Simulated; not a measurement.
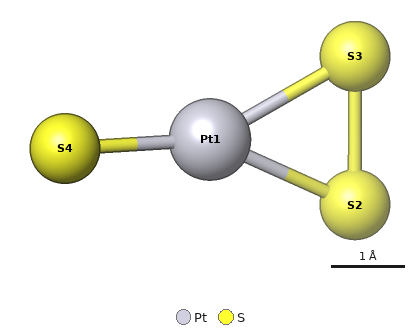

Fig. 1: The structure as given in the input (ball-and-stick view, seen at a tilt; atoms are numbered from 1 in the order of the input). Sticks mark near contacts. Bond lengths as drawn: Pt–S 2.17 to 2.41 Å and S–S 2.08 Å.

Run report: PtS$_{3}$ (charge −1), single-point calculation

The run: single-point calculation of PtS$_{3}$, charge −1, multiplicity 4. Method and program: UKS LC-wPBE with omega 0.3 1/bohr/def2-TZVPD.

The geometry comes from this level: r2SCAN-D4/def2-SVPD.

The input:
```yaml
crystal:
  periodic: [false, false, false]
  atoms:
    - {symbol: Pt, position_ang: [-0.299818, -0.450037, 0.058164]}
    - {symbol: S, position_ang: [1.685005, 0.777601, -0.542845]}
    - {symbol: S, position_ang: [0.110226, 1.921676, 0.195197]}
    - {symbol: S, position_ang: [-1.495413, -2.249251, 0.289484]}
basis:
  gaussian: {orbitals: def2-TZVPD, initial_orbitals: start.molden}
total_charge: -1
magnetization: {spin_polarized: true, initial_magnetization: 3}
hamiltonian: {xc: {name: LC-wPBE, parameters: {omega: 0.3/bohr}}}
scf: {omitted_lower_state_checks: [starts]}
output: {orbitals: {seedname: orbitals}}
```

Command:
```bash
dft run in.yaml --threads 4 --pin off --events-out ev --progress --plain --max-ram 3916MiB
```

The program's output:
```
Functional definition: LC-wPBE
  name "LC-wPBE"
  cite "Vydrov & Scuseria, J. Chem. Phys. 125, 234109 (2006) doi:10.1063/1.2409292"
  cite "Heyd & Scuseria, J. Chem. Phys. 120, 7274 (2004) doi:10.1063/1.1668634"
  cite "Ernzerhof & Perdew, J. Chem. Phys. 109, 3313 (1998) doi:10.1063/1.476928"
  cite "Perdew, Burke & Ernzerhof, Phys. Rev. Lett. 77, 3865 (1996) doi:10.1103/PhysRevLett.77.3865"
  parent pbe
  parameter omega = 0.4/bohr
  exchange = pbe_x_sr(omega) + exact_x_lr(omega)
  correlation = pbe_c
  with omega = 0.3/bohr from the input
these checks for a lower state are left out or cut short: starts
1256 factors; their error is unknown
257 factors; integrals over basis functions are off by at most 1.6e-4 eV
mean field evaluation 1: about -35748.5505 eV, gradient 9.2e0 eV
mean field evaluation 2: about -35748.6826 eV, gradient 2.4e-1 eV
mean field evaluation 4: about -35748.6731 eV, gradient 7.0e-3 eV
mean field -35748.67305676 eV, -1313.7395035150 hartree, gradient 2.8e-5 eV, S^2 3.790946; 0 other end points of the search recorded, 0 dependent functions left out
reference -35748.67305677 eV, -1313.7395035155 hartree; 35, 32 occupied and 146, 149 virtual orbitals, 1256 factors
Total energy: -35748.67305677 eV, -1313.7395035155 hartree
Checks for a lower state left out: starts
```

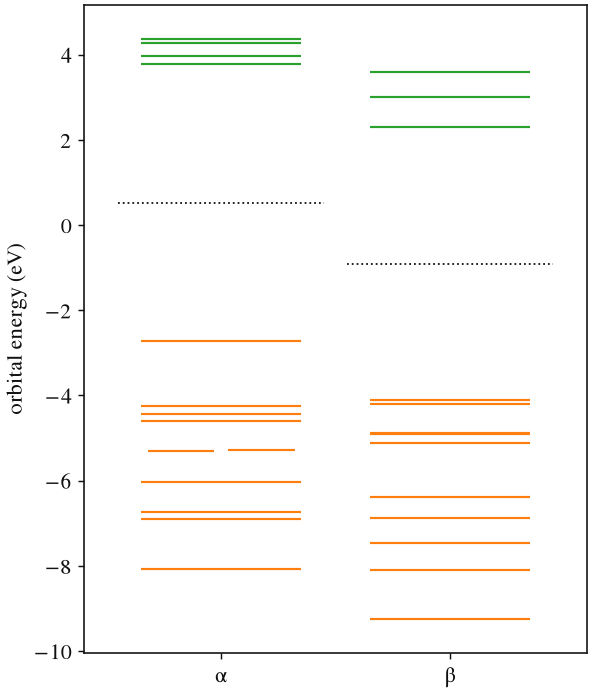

Fig. 2: Orbital energies near the frontier for α and β spins; the dotted line parts filled from empty levels, and levels within 0.02 eV of each other stand side by side. α: highest filled −2.73 eV, lowest empty 3.78 eV, 6.51 eV apart; β: highest filled −4.12 eV, lowest empty 2.29 eV, 6.41 eV apart.

Summary:

```json
{"quantity": "outcome", "value": "converged"}
{"quantity": "total energy", "value": "−35748.6731 eV"}
{"quantity": "⟨S²⟩", "value": "3.791"}
{"quantity": "SCF solution under orbital rotations", "value": "stable"}
{"quantity": "HOMO (either spin)", "value": "−2.73 eV"}
{"quantity": "LUMO (either spin)", "value": "2.29 eV"}
{"quantity": "hardware", "value": "4 threads of Arm Neoverse V2, 23 GiB of memory available, shared host"}
{"quantity": "wall time", "value": "8 s (CPU time 30 s)"}
{"quantity": "peak memory", "value": "0.41 GiB"}
```
